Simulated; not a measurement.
SrTiO₃: single-point calculation

- system: SrTiO₃ (5 atoms in the cell)
- method: DFT PBEsol, scalar-relativistic, plane waves, PAW, no spin polarisation

The structure derives from a Materials Project entry. Figures and captions count atoms from 1; the log counts them from 0 in places.

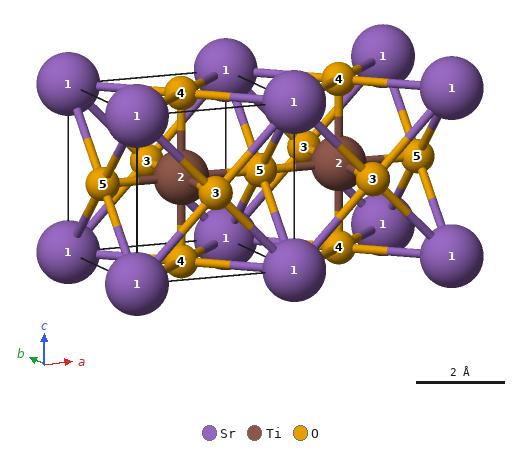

*The structure (ball-and-stick view of the cell of the calculation, repeated 2 × 1 × 1, seen slightly off an axis; atoms are numbered from 1 in the order of the input). An atom can appear more than once, as a periodic image.*

Input file
```yaml
crystal:
  lattice:
    - [3.91270131, 0.0, 0.0]
    - [0.0, 3.91270131, 0.0]
    - [0.0, 0.0, 3.91270131]
  atoms:
    - { symbol: Sr, position: [0.0, 0.0, 0.0] }
    - { symbol: Ti, position: [0.5, 0.5, 0.5] }
    - { symbol: O, position: [0.5, 0.0, 0.5] }
    - { symbol: O, position: [0.5, 0.5, 0.0] }
    - { symbol: O, position: [0.0, 0.5, 0.5] }
basis:
  ecutwfc: 420
kpoints:
  mp_grid: { grid: [6, 6, 6] }
hamiltonian:
  xc: pbesol
scf:
  occupations: { method: gaussian, width: 0.1 }
output:
  forces: true
  stress: true
  eigenvalues: true
```

Run on 8 threads of Arm Neoverse V2, 24 GiB of memory available, shared host.

Run as:
```bash
dft run input.yaml --threads 8 --pin off --max-ram 16384MiB --backend cpu --events-out ev --progress --plain --runs-dir out
```

Output
```
Engine: dft, aarch64-unknown-linux-gnu
Pseudopotentials: kind: paw
Pseudopotential: Sr, paw, valence charge 10, recommended cutoff 420 eV (normal), Sr.paw
Pseudopotential: Ti, paw, valence charge 12, recommended cutoff 420 eV (normal), Ti.paw
Pseudopotential: O, paw, valence charge 6, recommended cutoff 420 eV (normal), O.paw
Functional definition: PBEsol
  exchange = pbesol_x
  correlation = pbesol_c
Crystal: 5 atoms, lattice volume = 59.900 Å³
Basis set: ecut = 420 eV, 1189 PW (Γ), exchange–correlation on 54×54×54 points (8 copies of the dense FFT grid, shifted against one another)
Bands: 25, of which v1, the nominal top of the filled ones, is band 20 counted from 1 (19 counted from 0)
Symmetry: 48 space group operations
Space group: Pm-3m (ITA 221), of the structure as read, at distance tolerance 3.9e-5 Å
k-points: 20 of 216
Non-local potential: Sr, projectors of the file, l = 0: 3, l = 1: 2, l = 2: 2
Non-local potential: Ti, projectors of the file, l = 0: 3, l = 1: 2, l = 2: 3, l = 3: 1
Non-local potential: O, projectors of the file, l = 0: 2, l = 1: 2, l = 2: 1
PAW form: soft (Blöchl's): semilocal exchange-correlation on the pseudo side does not see the compensation charge
PAW frozen core: Sr, regenerated for the run's functional, and the local potential with it (the file was generated under x = pbe(κ = 0.804, μ = 0.2195149727645171), c = pbe(β = 0.06672455060314922))
PAW frozen core: Ti, regenerated for the run's functional, and the local potential with it (the file was generated under x = pbe(κ = 0.804, μ = 0.2195149727645171), c = pbe(β = 0.06672455060314922))
PAW frozen core: O, regenerated for the run's functional, and the local potential with it (the file was generated under x = pbe(κ = 0.804, μ = 0.2195149727645171), c = pbe(β = 0.06672455060314922))
PAW one-centre angular grid: Sr, 110 points (default); XC on 64 Gauss nodes
PAW one-centre angular grid: Ti, 590 points (default); XC on 64 Gauss nodes
PAW one-centre angular grid: O, 110 points (default); XC on 64 Gauss nodes
Initial density: superposition of atomic densities (neutral atoms: chi_scale 0, normalization atom), corrected by the library's trained network
Initial wavefunctions: pseudopotential atomic-orbital guess
Functional: x = pbesol(κ = 0.804, μ = 0.12345679012345678), c = pbesol(β = 0.046)
SCF iter   1: F=—  HF=-7657.264199 eV  |F-HF|=—  |Δ(HF+E_count)|=         —  Δρ=1.69e-2  dr2=1.46e-1  ethr=1.77e-3  ⟨swp⟩=6.8  Hψ=2558  notcnv=0
preconditioner: auto → Resta (q_TF=auto, 2.551 Å⁻¹)  ε∞=5.7  [insulator: Δε(μ)=1.621 eV  Ē_g=12.138 eV  σ=0.100 eV  W_gap=1.00  n_scr=18 (ndim 8)  ℏωp=26.3 eV  f_vac=0.000  D(μ)=0.00/eV (n_scr^D=0)  ε∞_Penn≈5.7]
SCF iter   2: F=—  HF=-7657.235103 eV  |F-HF|=—  |Δ(HF+E_count)|=   2.91e-2  Δρ=4.28e-3  dr2=1.26e-2  ethr=3.64e-4  ⟨swp⟩=2.0  Hψ=878  notcnv=0  defer=17
SCF iter   3: F=—  HF=-7657.233178 eV  |F-HF|=—  |Δ(HF+E_count)|=   1.93e-3  Δρ=1.39e-3  dr2=1.28e-3  ethr=3.15e-5  ⟨swp⟩=2.2  Hψ=647  notcnv=0  defer=18
SCF iter   4: F=—  HF=-7657.233003 eV  |F-HF|=—  |Δ(HF+E_count)|=   1.74e-4  Δρ=1.26e-4  dr2=4.81e-6  ethr=3.21e-6  ⟨swp⟩=1.9  Hψ=543  notcnv=0  defer=18
SCF iter   5: F=—  HF=-7657.232769 eV  |F-HF|=—  |Δ(HF+E_count)|=   2.35e-4  Δρ=2.74e-5  dr2=2.75e-7  ethr=1.20e-8  ⟨swp⟩=2.2  Hψ=876  notcnv=0  defer=18
SCF iter   6: F=-7657.232769 eV  HF=-7657.232769 eV  |F-HF|=2.45e-8  |Δ(HF+E_count)|=   4.08e-7  Δρ=5.99e-6  dr2=2.22e-8  ethr=2.50e-10  ⟨swp⟩=9.8  Hψ=2493  notcnv=0
SCF 1 converged in 6 iterations: F = -7657.232769 eV  dr2 = 2.22e-8
  greatest PAW one-centre occupation: 0.999 electrons in one spin orbital (limit 2), on the Ti atom at site 1 (counted from 0), in its partial waves of l = 0
```

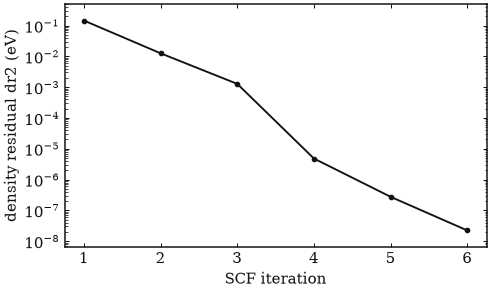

*Convergence of the self-consistent field: density residual dr2 against the SCF iteration.*

The residual falls at every step.

```
SCF converged after 6 iterations
Free energy (F): -7657.232769 eV
Harris-Foulkes:  -7657.232769 eV  (|F-HF|=2.45e-8)
Internal energy: -7657.232769 eV  (E = F + TS)
E sigma→0 (E₀):  -7657.232769 eV
Fermi energy:    10.681584 eV
--- Per-component energies (eV) ---
  E_band       = -211.504731
  E_kinetic    = 1044.242116
  E_local      = -2388.026152  (includes V_loc(G=0)·N_el)
  E_nonlocal   = 351.340559
  E_hartree    = 831.863325
  E_xc         = -490.493148
  E_vxc        = -568.308653  (∫ρ·V_xc dr)
  E_paw        = -4120.935273  (= ΣΔE_a)
  E_vpaw       = -314.490342  (= ΣTr[D̂ρ^β])
  E_aug_tail   = 0.007545  (compensation charges beyond the density's cutoff)
  E_ewald      = -2885.611335
  E_core_change = 0.379595  (= ΣΔE_core)
  E_smearing   = -0.000000  (= −TS)
  E_closure    = -0.000000  (closes the sum)
  Σ components = -7657.232769   (vs F -7657.232769, Δ=0.00e0)
--- Forces (eV/Å), atoms counted from 1 ---
  atom   1  Sr    -0.00000000     0.00000000     0.00000000
  atom   2  Ti     0.00000000    -0.00000000    -0.00000000
  atom   3  O      0.00000000    -0.00000000     0.00000000
  atom   4  O     -0.00000000     0.00000000     0.00000000
  atom   5  O      0.00000000    -0.00000000     0.00000000
  max |Σ_I F_I| component: 4.47e-29 eV/Å
--- Stress (GPa, compression-positive) ---
       -2.977907       0.000000       0.000000
        0.000000      -2.977907       0.000000
        0.000000       0.000000      -2.977907
  P = ⅓ Tr σ = -2.9779 GPa (-29.779 kbar)
--- Band table (eV; the first three rows and the last of 20) ---
  k-point 0: bands = ["-46.3859", "-22.8281", "-22.7600", "-22.7600", "-22.7600", "-7.5593", "-6.5586", "-6.5586", "-4.8495", "-4.8495", "-4.8495", "6.9299", "6.9299", "6.9299", "8.5906", "8.5906", "8.5906", "9.4188", "9.4188", "9.4188", "11.5919", "11.5919", "11.5919", "14.1065", "14.1065"]
  k-point 1: bands = ["-46.3856", "-22.8616", "-22.7592", "-22.7592", "-22.7381", "-7.5755", "-6.5526", "-6.5485", "-4.8375", "-4.8375", "-4.6752", "6.5795", "6.9123", "6.9123", "8.2476", "8.2476", "8.3579", "8.6558", "9.2679", "9.2679", "11.6329", "12.1747", "12.1747", "14.1124", "14.8389"]
  k-point 2: bands = ["-46.3849", "-22.9106", "-22.7577", "-22.7577", "-22.7118", "-7.6949", "-6.5283", "-6.3741", "-4.8132", "-4.8132", "-4.3878", "5.8360", "6.8944", "6.8944", "7.6335", "7.6690", "7.6690", "7.9513", "9.1023", "9.1023", "11.7180", "13.1173", "13.1173", "14.1191", "15.8617"]
  k-point 19: bands = ["-46.3820", "-22.8239", "-22.8239", "-22.8239", "-22.7665", "-6.1972", "-6.1972", "-6.1972", "-5.1218", "-5.1218", "-5.1218", "5.1007", "5.6080", "5.6080", "6.0199", "6.0199", "6.0199", "9.7711", "9.7711", "9.7711", "14.2286", "14.2286", "14.2286", "16.6426", "16.6426"]
```

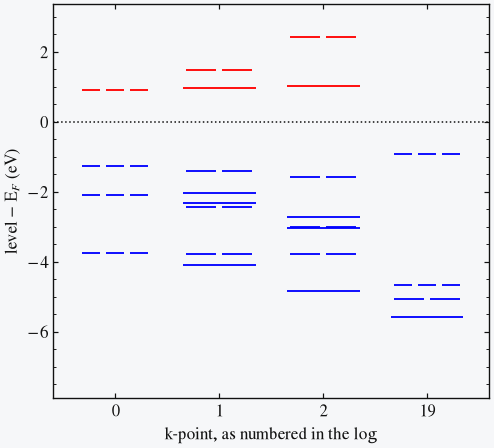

*Kohn–Sham levels near the Fermi level (dotted) at the few k-points that the log prints; levels within 0.02 eV of each other stand side by side.*

Among these points the highest filled and lowest empty levels are 1.82 eV apart, which is the gap on the mesh.

Key numbers

```csv
quantity,value
outcome,converged
space group (tolerance 0.01 Å),Pm-3m (221)
electrons treated,40
free energy,−7657.2328 eV
Fermi energy,10.682 eV
gap on the k-point mesh,1.82 eV
pressure,−2.98 GPa
largest force (length of the vector),under 0.001 eV/Å
peak memory,0.38 GiB
```
